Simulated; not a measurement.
## Charge state +1 of C_N in AlN (P6_3mc)

How does the lattice of AlN (P6_3mc) respond to C_N at charge +1, and which states lie at the filling edge? The model is a cell of 72 host atoms with 1 N taken out and 1 C put in.

Main program and level: unnamed code; plane-wave PAW DFT, r2SCAN and PBEsol; relaxation and single points of a defect supercell at fixed charge in a uniform background.

**1. Starting point**

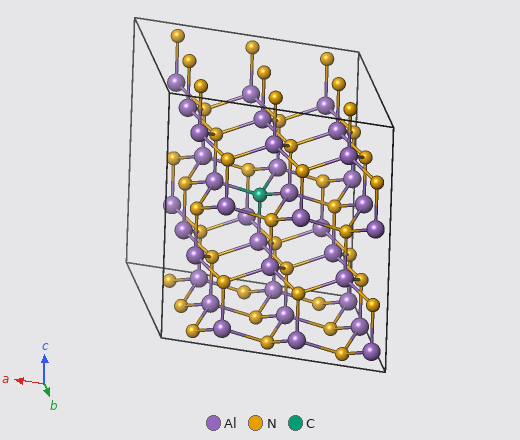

The cell as given, from a free direction (aluminium purple, nitrogen orange, carbon teal). Some periodic images of atoms are drawn too.

The cell holds 72 atoms: 36 Al, 35 N and 1 C. Its edges and angles: a = 9.320 Å, b = 9.320 Å, c = 9.956 Å, α = 90.0°, β = 90.0°, γ = 120.0°. It derives from AlN (space group P6_3mc). Nearest the centre at fractional (0.556, 0.444, 0.440): C35 at 0.00 Å, Al26 at 1.89 Å, Al58 at 1.89 Å, Al34 at 1.89 Å, Al33 at 1.90 Å, N28 at 3.07 Å, N32 at 3.07 Å, N60 at 3.07 Å. The cell carries charge +1.

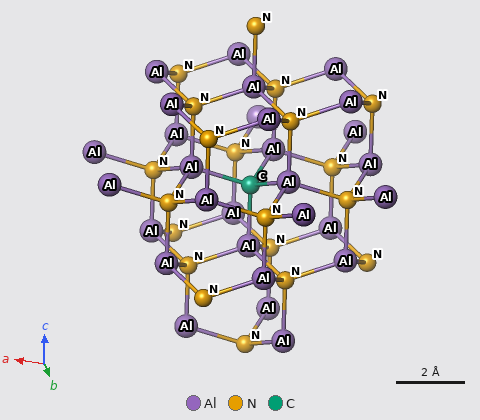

The atoms within 5 Å of the centre.

As a file:

```xyz
72
Lattice="9.3196 0.0000 0.0000 -4.6598 8.0710 0.0000 0.0000 0.0000 9.9565" Properties=species:S:1:pos:R:3 pbc="T T T"
Al    1.5533    0.8968    2.4852
Al    0.0000    1.7936    4.9743
N     1.5533    0.8968    4.3848
N     0.0000    1.7936    1.8957
Al    1.5533    0.8968    7.4634
Al    0.0000    1.7936    9.9525
N     1.5533    0.8968    9.3631
N     0.0000    1.7936    6.8739
Al    0.0000    3.5871    2.4852
Al   -1.5533    4.4839    4.9743
N     0.0000    3.5871    4.3848
N    -1.5533    4.4839    1.8957
Al    0.0000    3.5871    7.4634
Al   -1.5533    4.4839    9.9525
N     0.0000    3.5871    9.3631
N    -1.5533    4.4839    6.8739
Al   -1.5533    6.2774    2.4852
Al   -3.1065    7.1742    4.9743
N    -1.5533    6.2774    4.3848
N    -3.1065    7.1742    1.8957
Al   -1.5533    6.2774    7.4634
Al   -3.1065    7.1742    9.9525
N    -1.5533    6.2774    9.3631
N    -3.1065    7.1742    6.8739
Al    4.6598    0.8968    2.4852
Al    3.1065    1.7936    4.9743
N     4.6598    0.8968    4.3848
N     3.1065    1.7936    1.8957
Al    4.6598    0.8968    7.4634
Al    3.1065    1.7936    9.9525
N     4.6598    0.8968    9.3631
N     3.1065    1.7936    6.8739
Al    3.1065    3.5871    2.4852
Al    1.5533    4.4839    4.9743
C     3.1065    3.5871    4.3848
N     1.5533    4.4839    1.8957
Al    3.1065    3.5871    7.4634
Al    1.5533    4.4839    9.9525
N     3.1065    3.5871    9.3631
N     1.5533    4.4839    6.8739
Al    1.5533    6.2774    2.4852
Al    0.0000    7.1742    4.9743
N     1.5533    6.2774    4.3848
N     0.0000    7.1742    1.8957
Al    1.5533    6.2774    7.4634
Al    0.0000    7.1742    9.9525
N     1.5533    6.2774    9.3631
N     0.0000    7.1742    6.8739
Al    7.7663    0.8968    2.4852
Al    6.2130    1.7936    4.9743
N     7.7663    0.8968    4.3848
N     6.2130    1.7936    1.8957
Al    7.7663    0.8968    7.4634
Al    6.2130    1.7936    9.9525
N     7.7663    0.8968    9.3631
N     6.2130    1.7936    6.8739
Al    6.2130    3.5871    2.4852
Al    4.6598    4.4839    4.9743
N     6.2130    3.5871    4.3848
N     4.6598    4.4839    1.8957
Al    6.2130    3.5871    7.4634
Al    4.6598    4.4839    9.9525
N     6.2130    3.5871    9.3631
N     4.6598    4.4839    6.8739
Al    4.6598    6.2774    2.4852
Al    3.1065    7.1742    4.9743
N     4.6598    6.2774    4.3848
N     3.1065    7.1742    1.8957
Al    4.6598    6.2774    7.4634
Al    3.1065    7.1742    9.9525
N     4.6598    6.2774    9.3631
N     3.1065    7.1742    6.8739
```

Screening for the image-charge correction: ε∞ = (4.49, 4.49, 4.72), ε0 = (8.15, 8.15, 9.65), computed on the host (DFPT, PBEsol, on the r2SCAN cell), and a cell off the functional's own equilibrium shifts the ionic part.

The cell's shortest repeat is 9.3 Å.

Spin is on, and the cell's moment is fixed at 2 μB.

**2. Relaxation, r2SCAN**

Random displacements of about 0.05 Å break the site symmetry at the start, so that the relaxation can reach a distorted minimum if there is one. Forces are taken at one point at (¼, ¼, ¼). The cell holds 1 electron fewer than the neutral one, with a uniform background that keeps it neutral on the whole. The moment is locked at 2 μB to get this spin state; other moments, where tried, are runs of their own.

qp1_M2.relax/input.yaml reads:

```yaml
crystal:
  lattice:
    - [9.31956554, 9.0e-08, 0.0]
    - [-4.65978284, 8.07098046, 0.0]
    - [0.0, 0.0, 9.95647772]
  atoms:
    - { symbol: Al, position: [0.22222222, 0.11111111, 0.24960167] }
    - { symbol: Al, position: [0.11111111, 0.22222222, 0.49960167] }
    - { symbol: "N", position: [0.22222222, 0.11111111, 0.44039833] }
    - { symbol: "N", position: [0.11111111, 0.22222222, 0.19039833] }
    - { symbol: Al, position: [0.22222222, 0.11111111, 0.74960167] }
    - { symbol: Al, position: [0.11111111, 0.22222222, 0.99960167] }
    - { symbol: "N", position: [0.22222222, 0.11111111, 0.94039833] }
    - { symbol: "N", position: [0.11111111, 0.22222222, 0.69039833] }
    - { symbol: Al, position: [0.22222222, 0.44444444, 0.24960167] }
    - { symbol: Al, position: [0.11111111, 0.55555556, 0.49960167] }
    - { symbol: "N", position: [0.22222222, 0.44444444, 0.44039833] }
    - { symbol: "N", position: [0.11111111, 0.55555556, 0.19039833] }
    - { symbol: Al, position: [0.22222222, 0.44444444, 0.74960167] }
    - { symbol: Al, position: [0.11111111, 0.55555556, 0.99960167] }
    - { symbol: "N", position: [0.22222222, 0.44444444, 0.94039833] }
    - { symbol: "N", position: [0.11111111, 0.55555556, 0.69039833] }
    - { symbol: Al, position: [0.22222222, 0.77777778, 0.24960167] }
    - { symbol: Al, position: [0.11111111, 0.88888889, 0.49960167] }
    - { symbol: "N", position: [0.22222222, 0.77777778, 0.44039833] }
    - { symbol: "N", position: [0.11111111, 0.88888889, 0.19039833] }
    - { symbol: Al, position: [0.22222222, 0.77777778, 0.74960167] }
    - { symbol: Al, position: [0.11111111, 0.88888889, 0.99960167] }
    - { symbol: "N", position: [0.22222222, 0.77777778, 0.94039833] }
    - { symbol: "N", position: [0.11111111, 0.88888889, 0.69039833] }
    - { symbol: Al, position: [0.55555556, 0.11111111, 0.24960167] }
    - { symbol: Al, position: [0.44444444, 0.22222222, 0.49960167] }
    - { symbol: "N", position: [0.55555556, 0.11111111, 0.44039833] }
    - { symbol: "N", position: [0.44444444, 0.22222222, 0.19039833] }
    - { symbol: Al, position: [0.55555556, 0.11111111, 0.74960167] }
    - { symbol: Al, position: [0.44444444, 0.22222222, 0.99960167] }
    - { symbol: "N", position: [0.55555556, 0.11111111, 0.94039833] }
    - { symbol: "N", position: [0.44444444, 0.22222222, 0.69039833] }
    - { symbol: Al, position: [0.55555556, 0.44444444, 0.24960167] }
    - { symbol: Al, position: [0.44444444, 0.55555556, 0.49960167] }
    - { symbol: C, position: [0.55555556, 0.44444444, 0.44039833] }
    - { symbol: "N", position: [0.44444444, 0.55555556, 0.19039833] }
    - { symbol: Al, position: [0.55555556, 0.44444444, 0.74960167] }
    - { symbol: Al, position: [0.44444444, 0.55555556, 0.99960167] }
    - { symbol: "N", position: [0.55555556, 0.44444444, 0.94039833] }
    - { symbol: "N", position: [0.44444444, 0.55555556, 0.69039833] }
    - { symbol: Al, position: [0.55555556, 0.77777778, 0.24960167] }
    - { symbol: Al, position: [0.44444444, 0.88888889, 0.49960167] }
    - { symbol: "N", position: [0.55555556, 0.77777778, 0.44039833] }
    - { symbol: "N", position: [0.44444444, 0.88888889, 0.19039833] }
    - { symbol: Al, position: [0.55555556, 0.77777778, 0.74960167] }
    - { symbol: Al, position: [0.44444444, 0.88888889, 0.99960167] }
    - { symbol: "N", position: [0.55555556, 0.77777778, 0.94039833] }
    - { symbol: "N", position: [0.44444444, 0.88888889, 0.69039833] }
    - { symbol: Al, position: [0.88888889, 0.11111111, 0.24960167] }
    - { symbol: Al, position: [0.77777778, 0.22222222, 0.49960167] }
    - { symbol: "N", position: [0.88888889, 0.11111111, 0.44039833] }
    - { symbol: "N", position: [0.77777778, 0.22222222, 0.19039833] }
    - { symbol: Al, position: [0.88888889, 0.11111111, 0.74960167] }
    - { symbol: Al, position: [0.77777778, 0.22222222, 0.99960167] }
    - { symbol: "N", position: [0.88888889, 0.11111111, 0.94039833] }
    - { symbol: "N", position: [0.77777778, 0.22222222, 0.69039833] }
    - { symbol: Al, position: [0.88888889, 0.44444444, 0.24960167] }
    - { symbol: Al, position: [0.77777778, 0.55555556, 0.49960167] }
    - { symbol: "N", position: [0.88888889, 0.44444444, 0.44039833] }
    - { symbol: "N", position: [0.77777778, 0.55555556, 0.19039833] }
    - { symbol: Al, position: [0.88888889, 0.44444444, 0.74960167] }
    - { symbol: Al, position: [0.77777778, 0.55555556, 0.99960167] }
    - { symbol: "N", position: [0.88888889, 0.44444444, 0.94039833] }
    - { symbol: "N", position: [0.77777778, 0.55555556, 0.69039833] }
    - { symbol: Al, position: [0.88888889, 0.77777778, 0.24960167] }
    - { symbol: Al, position: [0.77777778, 0.88888889, 0.49960167] }
    - { symbol: "N", position: [0.88888889, 0.77777778, 0.44039833] }
    - { symbol: "N", position: [0.77777778, 0.88888889, 0.19039833] }
    - { symbol: Al, position: [0.88888889, 0.77777778, 0.74960167] }
    - { symbol: Al, position: [0.77777778, 0.88888889, 0.99960167] }
    - { symbol: "N", position: [0.88888889, 0.77777778, 0.94039833] }
    - { symbol: "N", position: [0.77777778, 0.88888889, 0.69039833] }
  host:
    repeats: [3, 3, 2]
    atoms:
      - { symbol: Al, position: [0.66666667, 0.33333333, 0.49920333] }
      - { symbol: Al, position: [0.33333333, 0.66666667, 0.99920333] }
      - { symbol: "N", position: [0.66666667, 0.33333333, 0.88079667] }
      - { symbol: "N", position: [0.33333333, 0.66666667, 0.38079667] }
total_charge: 1
basis:
  ecutwfc: 500
  xc_grid: 2
hamiltonian:
  xc: r2scan
  pseudopotentials: { kind: paw, paw: { folder: soft_1 } }
kpoints:
  mp_grid: { grid: [1, 1, 1], shift: [0.25, 0.25, 0.25] }
magnetization:
  spin_polarized: true
  initial_magnetization: 2
  spin_locking: { lock_magnetization: hard }
scf:
  occupations: { method: fixed }
  max_iter: 80
output:
  forces: true
  charged_corrections:
    epsilon: [4.49, 4.49, 4.72]
    static_epsilon: [8.15, 8.15, 9.65]
    defect_position: [0.555556, 0.444444, 0.440398]
relax:
  f_tol: 0.02
  max_steps: 80
  random_displacement: { amplitude: 0.05, seed: 5749 }
checkpoint:
  write: "../qp1_M2.relax.run"
  compress: false
  write_wavefunctions: true
  write_every: 100000
```

Command:

```bash
$ dft run input.yaml --threads 4 --pin off --max-ram 7536MiB --backend cpu --events-out ev --progress --plain --runs-dir out
```

Numbers of over 12 decimals in the logs are rounded to 6 here.

Log:

```text
[... repeated set-up lines and file paths are left out, and long positions are rounded to six places ...]
Warning: This run holds its total moment fixed (magnetization.spin_locking.lock_magnetization: hard) and mixes its density by anderson or broyden (scf.mixing.algorithm, typed or taken by auto). [...]
Engine: dft, x86_64-unknown-linux-gnu
Pseudopotentials: kind: paw
Pseudopotential: Al, paw, valence charge 3, recommended cutoff 500 eV (meta_gga), soft_1/Al.paw
Pseudopotential: N, paw, valence charge 5, recommended cutoff 500 eV (meta_gga), soft_1/N.paw
Pseudopotential: C, paw, valence charge 4, recommended cutoff 500 eV (meta_gga), soft_1/C.paw
Functional definition: r2SCAN
  parameter k0 = 0.174
  parameter k1 = 0.065
  parameter a1 = 4.9479
  exchange = r2scan_x(k0 = k0, k1 = k1, a1 = a1)
  correlation = r2scan_c
Crystal: 72 atoms, lattice volume = 748.907 Å³
Basis set: ecut = 500 eV, 18913 PW (Γ), exchange–correlation on 144×144×150 points (8 copies of the dense FFT grid, shifted against one another)
Bands: 216, of which v1, the nominal top of the filled ones, is band 143 counted from 1 (142 counted from 0)
Symmetry: 1 space group operations
k-points: 1
Non-local potential: Al, projectors of the file, l = 0: 2, l = 1: 2, l = 2: 1
Non-local potential: N, projectors of the file, l = 0: 2, l = 1: 2, l = 2: 1
Non-local potential: C, projectors of the file, l = 0: 2, l = 1: 2, l = 2: 1
PAW form: soft (Blöchl's): semilocal exchange-correlation on the pseudo side does not see the compensation charge
PAW frozen core: Al, regenerated for the run's functional (the file was generated under x = pbe(κ = 0.804, μ = 0.219515), c = pbe(β = 0.066725))
PAW frozen core: N, regenerated for the run's functional (the file was generated under x = pbe(κ = 0.804, μ = 0.219515), c = pbe(β = 0.066725))
PAW frozen core: C, regenerated for the run's functional (the file was generated under x = pbe(κ = 0.804, μ = 0.219515), c = pbe(β = 0.066725))
PAW one-centre angular grid: Al, 302 points (default); XC on 160 Gauss nodes
PAW one-centre angular grid: N, 302 points (default); XC on 160 Gauss nodes
PAW one-centre angular grid: C, 302 points (default); XC on 219 of its mesh's 2255 points in the sphere
Initial density: superposition of atomic densities (chi_scale 0.1, normalization cell, long waves kept (reshape's long-wave potential 0.22 eV rms))
Starting moments: Σ|m| = 2 μB on 72 of 72 sites
Initial wavefunctions: pseudopotential atomic-orbital guess
Functional: x = r2scan, c = r2scan; τ floored in thin density (d = 2e-4 eV/Å³)
SCF iter   1: F=—  HF=-33332.850285 eV  |F-HF|=—  |Δ(HF+E_count)|=         —  Δρ=6.96e-2 (↑6.96e-2 ↓6.72e-2)  dr2=1.81e2  dr2_τ=4.87e0  dr2_m=8.35e-2  M=2.000 μB ∫|m|=2.000 μB  β_m=1.20  ethr=3.10e-3  ⟨swp⟩=6.0  Hψ=1484  notcnv=0  defer=134
preconditioner: auto → Resta (q_TF=auto, 2.324 Å⁻¹)  ε∞=3.3  [insulator: Δε(μ)=0.037 eV  Ē_g=15.095 eV  n_scr=144 (ndim 8)  ℏωp=22.9 eV  f_vac=0.000  ε∞_Penn≈3.3]
spin=Collinear: Resta preconditioning applied to the charge; magnetization (m = ρ↑ − ρ↓) channel mixes plain (no charge-response kernel on spin).
SCF iter   2: F=—  HF=-33296.977836 eV  |F-HF|=—  |Δ(HF+E_count)|=    3.59e1  Δρ=3.71e-2 (↑3.56e-2 ↓3.71e-2)  dr2=4.71e1  dr2_τ=4.57e-1  dr2_m=3.92e-1  M=2.000 μB ∫|m|=2.384 μB  β_m=1.20  ethr=3.10e-3  ⟨swp⟩=3.0  Hψ=753  notcnv=0  defer=138  κ⁻¹=1.0e0(r=1)
SCF iter   3: F=—  HF=-33292.360006 eV  |F-HF|=—  |Δ(HF+E_count)|=    4.62e0  Δρ=1.89e-2 (↑1.89e-2 ↓1.85e-2)  dr2=8.02e0  dr2_τ=8.81e-2  dr2_m=8.00e-2  M=2.000 μB ∫|m|=2.337 μB  β_m=1.20  ethr=3.10e-3  ⟨swp⟩=2.5  Hψ=665  notcnv=0  defer=138  κ⁻¹=1.0e-1(r=2)
[...]
Magnetization: 2.0000 μB (144.0000 up, 142.0000 down)
Absolute magnetization: 2.2198 μB (∫|ρ↑−ρ↓|, with the PAW one-centre terms)
Spin contamination: 0.0104 ħ² per cell (⟨S²⟩ above its minimum at these occupations)
Per-site moments (μB) at R_I (Å): [(-0.000163155, 0.775592), (-9.661629230331663e-5, 0.776547), (-0.0022567, 0.762009), [... 69 left out ...]
Free energy (F): -33295.609920 eV
Harris-Foulkes:  -33295.609920 eV  (|F-HF|=7.44e-9)
Internal energy: -33295.609920 eV  (E = F + TS)
E sigma→0 (E₀):  -33295.609920 eV
Fermi energy:    6.798563 (↑ 6.680677, ↓ 6.798563) eV
--- Per-component energies (eV) ---
  E_band       = 407.283632
  E_kinetic    = 5621.341890
  E_local      = -7493.342184  (includes V_loc(G=0)·N_el)
  E_nonlocal   = 1559.869549
  E_hartree    = 2788.536538
  E_xc         = -3444.475105
  E_vxc        = -4210.349164  (∫ρ·V_xc dr)
  E_paw        = -21750.086729  (= ΣΔE_a)
  E_vpaw       = -871.456705  (= ΣTr[D̂ρ^β])
  E_aug_tail   = 0.000455  (compensation charges beyond the density's cutoff)
  E_vtau       = 224.146644  (kinetic-family band-sum trace: ∫τ·v_τ [+ j·A + Jᵃ·Aᵃ] dr)
  E_ewald      = -10574.230900
  E_core_change = -3.223433  (= ΣΔE_core)
  E_smearing   = -0.000000  (= −TS)
  E_closure    = 0.000000  (closes the sum)
  E_deformation_potential = 17.258501  (in the stress; not in F)
  Σ components = -33295.609920   (vs F -33295.609920, Δ=0.00e0)
--- Forces (eV/Å), atoms counted from 1 ---
  atom   1  Al     0.00020154     0.00142980     0.00104694
  atom   2  Al     0.00303497    -0.00062073    -0.00137092
  [... 23 atoms left out ...]
  atom  26  Al     0.00356899     0.00732183    -0.00779901
  [... 1 atom left out ...]
  atom  28  N      0.00181320     0.00082147     0.00259554
  [... 3 atoms left out ...]
  atom  32  N     -0.00012262    -0.00062689     0.00541792
  atom  33  Al     0.00178099    -0.00088298    -0.00954002
  atom  34  Al     0.00937040     0.01133247     0.00216635
  atom  35  C     -0.00198819    -0.01131623     0.00208369
  [... 4 atoms left out ...]
  atom  40  N      0.00032983    -0.00155227     0.00038800
  [... 17 atoms left out ...]
  atom  58  Al    -0.00574403     0.00959739    -0.00177693
  [... 1 atom left out ...]
  atom  60  N     -0.00100610    -0.00140686     0.00605456
  [... 3 atoms left out ...]
  atom  64  N     -0.00067581    -0.00053413     0.00045343
  [... 8 atoms left out ...]
  max |Σ_I F_I| component: 6.74e-3 eV/Å
--- Charged-cell corrections in eV (Makov–Payne, q = +1.000 e, ε = [8.150, 8.150, 9.650]) ---
  F (periodic)     = -33295.609920  (uncorrected; the corrections below are reported, never added to it)
  E_corr1          = +0.262777  (monopole, q²α_M/2ε̄L, of the cell on which ε is isotropic)
  F Makov-Payne    = -33295.347142  (F + E_corr1; no measured alignment; for a localised charge, not one spread in a band: unchecked)
  no potential alignment in this run, which stands beside a crystal: run the host's input off dft write-host-input, and read the two finished runs by dft place-levels (neither reads a slab, a wire or a sheet, whose cell leaves a vacuum)
--- Band table (eV) ---
  k-point 0 ↑: bands = ["-8.7587", "-8.4452", "-8.4400", "-8.3129", [... 208 left out ...] "17.7556", "17.7697", "17.8402", "17.8717"]
  k-point 0 ↓: bands = ["-8.7264", "-8.4170", "-8.4058", "-8.2730", [... 208 left out ...] "17.7846", "17.8439", "17.8834", "17.9486"]
--- Relaxed structure (7 steps of the walk, 7 accepted, 0 SCFs on fresh bases) ---
  F+E_penalty+E_count = -33295.60991955 eV   max|allowed force component| = 1.149e-2 eV/Å
  atoms:
    - { symbol: Al, position: [0.220126, 0.109301, 0.248727] }
    - { symbol: Al, position: [0.108941, 0.220543, 0.499597] }
    [... 23 atoms left out ...]
    - { symbol: Al, position: [0.431791, 0.206543, 0.501557] }
    [... 1 atom left out ...]
    - { symbol: N, position: [0.443113, 0.219352, 0.188765] }
    [... 3 atoms left out ...]
    - { symbol: N, position: [0.443342, 0.220268, 0.690937] }
    - { symbol: Al, position: [0.556031, 0.442748, 0.233126] }
    - { symbol: Al, position: [0.436628, 0.562491, 0.503587] }
    - { symbol: C, position: [0.559631, 0.441212, 0.444443] }
    [... 4 atoms left out ...]
    - { symbol: N, position: [0.444804, 0.554782, 0.690873] }
    [... 17 atoms left out ...]
    - { symbol: Al, position: [0.793257, 0.567782, 0.502098] }
    [... 1 atom left out ...]
    - { symbol: N, position: [0.779763, 0.556134, 0.189056] }
    [... 3 atoms left out ...]
    - { symbol: N, position: [0.779837, 0.556529, 0.691502] }
    [... 8 atoms left out ...]
[key lines of the parts left out:]
SCF converged after 2 iterations
```

Run time: 2.5 min. Hardware: 4 threads of AMD EPYC 7R13 (Zen 3), shared host; peak memory 2.7 GiB; 9.7 min of CPU time.

(Continued in part 2 of 2.)

[Logs are printed without paths, hosts, clocks, repeated set-up lines and the standing remarks that a program may print on its own settings, such as how far it seeks lower states.]

[Hosts, paths, dates, database ids (printed as entryN), source tags and the programs' standing remarks are cut or masked in the printed files.]

[A defect's name tells the site on which it was built; relaxed atoms can leave that site.]

[For some hosts the program warned that the k-mesh of the response run may be too coarse for force constants and the static dielectric constant; such warnings are not shown here.]
